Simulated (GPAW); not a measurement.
# Energy-loss spectra of CaO (Lime) at finite momentum

What would EELS show for CaO (Lime) at finite q?

Method: DFT, PBE, plane-wave PAW (GPAW data sets), scalar-relativistic, RPA, finite momentum transfer, in GPAW 26.7.0.

## (1) Set-up

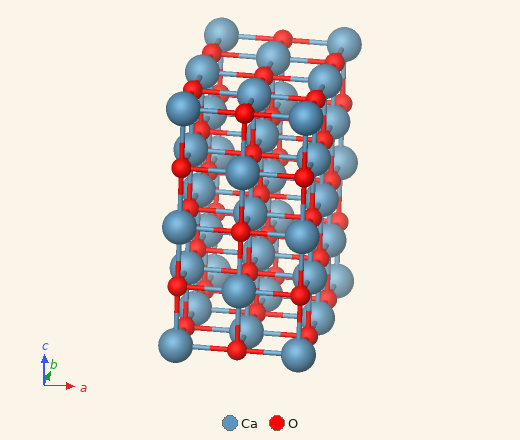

Start, viewed slightly off an axis; calcium blue, oxygen red. 1×2×2 cells are drawn. This picture shows the conventional cell, with its axes. Some periodic images of atoms are drawn too.

Structure file:

```cif
data_structure
_symmetry_space_group_name_H-M 'P 1'
_symmetry_Int_Tables_number 1
_cell_length_a 3.4033
_cell_length_b 3.4033
_cell_length_c 3.4033
_cell_angle_alpha 60.000
_cell_angle_beta 60.000
_cell_angle_gamma 60.000
_cell_volume 27.87
loop_
_atom_site_label
_atom_site_type_symbol
_atom_site_fract_x
_atom_site_fract_y
_atom_site_fract_z
_atom_site_occupancy
Ca1 Ca 0.00000 0.00000 0.00000 1
O2 O 0.50000 0.50000 0.50000 1
```

## (2) Bands for the response

The response needs many more empty bands than the density does.

This step: DFT, PBE, plane-wave PAW (GPAW data sets), scalar-relativistic, bands at fixed density (GPAW 26.7.0).

nscf.py

```python
from ase.dft.bandgap import bandgap
from gpaw import GPAW, FermiDirac

calc = GPAW('gs.gpw').fixed_density(kpts={'size': (12, 12, 12), 'gamma': True}, nbands=37, convergence={'bands': 31},
                                    occupations=FermiDirac(0.001), txt='nscf.txt')
print('gap (eV)', bandgap(calc, output=None)[0])
print('direct gap (eV)', bandgap(calc, direct=True, output=None)[0])
print('top band over the Fermi level (eV)', min(calc.get_eigenvalues(kpt=k)[30] for k in range(len(calc.get_ibz_k_points()))) - calc.get_fermi_level())
calc.write('full.gpw', mode='all')
```

Command:

```bash
$ OMP_NUM_THREADS=1 python nscf.py
```

Numbers of over 12 decimals in the logs are rounded to 6 here.

The program printed:

```text
Diagonalizing LCAO Hamiltonian
Converting LCAO to pw mode
convergence criteria:
- Maximum integral of absolute [eigenst]ate change: 4e-08 eV^2 / valence electron
maximum number of iterations: 150

SCF iterations
|iter     |      energy | eigst |  dens |
|iter:   1||             | +3.60 |       |
|iter:   2||             | +1.82 |       |
|iter:   3||             | +0.07 |       |
[...]
|iter:   8||             | -6.29 |       |
|iter:   9||             | -7.05 |       |
|iter:  10||             | -7.66c|       |
SCF steps: 10
  __  _  _
 | _ |_)|_||  |
 |__||  | ||/\| - 26.7.0

Versions:
  Python: 3.12.14
  ASE:    3.29.0
  Numpy:  2.5.5
  Scipy:  1.18.1
  Libxc:  7.0.0

Input parameters:
  mode=PW(ecut=500.0),
  convergence={'bands': 31},
  gpts=array([18, 18, 18]),
  kpts=MonkhorstPack(size=(12, 12, 12), gamma=True),
  maxiter=150,
  nbands=37,
  occupations=Occupations(name='fermi-dirac', width=0.001, fixmagmom=False),
  parallel={},
  xc=XC(name='PBE')

--- standard output ---
gap (eV) 3.693897
direct gap (eV) 4.069274
top band over the Fermi level (eV) 38.283839
```

The job ended after 43 s (1 thread of Arm Neoverse V1, shared host; peak memory 0.17 GiB).

Read-outs, printed or worked out from the files:

```
gap on the k-mesh      : 3.694 eV
direct gap on the mesh : 4.069 eV
```

## (3) Loss at finite momentum

The inverse dielectric function at finite momentum is what electrons and inelastic X-rays measure.

This step: DFT, PBE, plane-wave PAW (GPAW data sets), scalar-relativistic, RPA, finite momentum transfer (GPAW 26.7.0).

eels.py

```python
import numpy as np
from gpaw.response.df import DielectricFunction

df = DielectricFunction('full.gpw', frequencies={'type': 'nonlinear', 'domega0': 0.03, 'omega2': 8},
                        ecut=50,
                        eta=0.15,
                        nbands=31,
                        txt='df.txt')
for i, q_c in enumerate([[0.0833333333, 0.0000000000, 0.0000000000], [0.1666666667, 0.0000000000, 0.0000000000], [0.2500000000, 0.0000000000, 0.0000000000], [0.3333333333, 0.0000000000, 0.0000000000], [0.4166666667, 0.0000000000, 0.0000000000]]):
    df.get_eels_spectrum(xc='RPA', q_c=np.array(q_c), filename=f'eels_{i}.csv')
```

Command:

```bash
$ OMP_NUM_THREADS=1 python eels.py
```

The program printed:

```text
Using integrator: PointIntegrator
NonLinearFrequencyDescriptor(from 0.000 to 84.484 eV, 525 points)
Nonperiodic BCs:  [False False False]
Using integrator: PointIntegrator
NonLinearFrequencyDescriptor(from 0.000 to 84.484 eV, 525 points)
Nonperiodic BCs:  [False False False]

Calculating chi0 body with:
    Ground state adapter containing:
    Number of spins: 1
    Number of kpoints: 1728
    Number of irreducible kpoints: 72
    Number of completely occupied states: 8
    Number of partially occupied states: 8

    Linear response parametrization:
    q_c: [0.0833333333, 0.0, 0.0]
    Number of frequency points: 525
    Planewave cutoff: 50.0
    Number of bands: 31
    Number of planewaves: 18
    Broadening (eta): 0.15

Integrating chi0 body.

Symmetries of q_c:
    Direct symmetries (Uq -> q): 6
    Indirect symmetries (TUq -> q): 0
In total 6 allowed symmetries.

364 groups of equivalent kpoints. 78.935185% reduction.

Integral kind: spectral function
```

Wall time 56 s (1 thread); peak memory 0.2 GiB.

Read-outs, printed or worked out from the files:

```
centre of weight of the strongest loss peak in the window : 12.21 eV
```

The loss function −Im 1/ε(q,E) has structure finer than the step of the table below, so its rows give means over 5 eV, whole bins alone (the curve runs from 0 to 36 eV). Peaks (eV: height): q = 0.19 Å⁻¹ 12.3: 2.09, 17.0: 0.689, 19.9: 0.793; q = 0.38 Å⁻¹ 12.2: 1.96, 16.5: 0.662, 19.8: 0.762; q = 0.57 Å⁻¹ 12.2: 1.78, 17.0: 0.643, 19.2: 0.731; q = 0.75 Å⁻¹ 12.3: 1.61, 19.3: 0.726, 24.5: 0.511; q = 0.94 Å⁻¹ 12.3: 1.52, 19.3: 0.681, 24.7: 0.491.

The momentum lies along (-0.58, 0.58, 0.58). The loss function −Im 1/ε(q,E) by energy loss; means over each step:

```tsv
energy loss (eV)	q = 0.19 Å⁻¹	q = 0.38 Å⁻¹	q = 0.57 Å⁻¹	q = 0.75 Å⁻¹	q = 0.94 Å⁻¹
5	0.0596	0.0535	0.0451	0.0361	0.0298
10	0.495	0.482	0.462	0.435	0.392
15	0.553	0.534	0.499	0.452	0.396
20	0.529	0.514	0.489	0.453	0.404
25	0.303	0.317	0.335	0.356	0.373
30	0.415	0.436	0.469	0.509	0.516
```

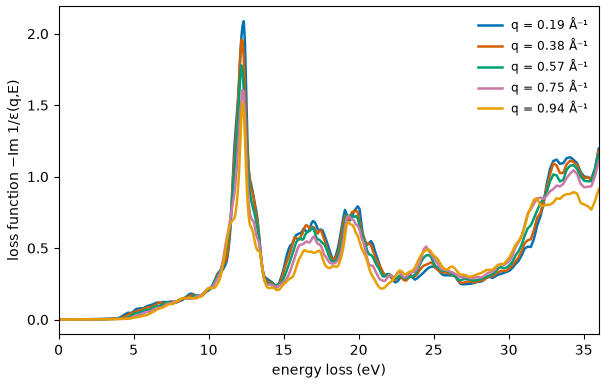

Loss function −Im 1/ε(q,E), plotted against energy loss.

## (4) Results

```
centre of weight of the strongest loss peak in the window (loss at finite momentum, q = 0.19 per Å) : 12.2 eV
```

In words: At q = 0.19 Å⁻¹ the loss function has distinct maxima near 12.3 eV, 17.0 eV, 19.9 eV and 34.0 eV. Heights and fine structure depend on the k-mesh and the broadening typed. The window ends at 36 eV, and stronger loss can lie above it. Excitons are missing, and the PBE gap sets the onset of loss too low as a rule.

[Machine, clock and banner lines and Python warnings are left out of the logs.]

[Logs are printed without paths, hosts, clocks, repeated set-up lines and the standing remarks that a program may print on its own settings, such as how far it seeks lower states.]

[Hosts, paths, dates, database ids (printed as entryN), source tags and the programs' standing remarks are cut or masked in the printed files.]
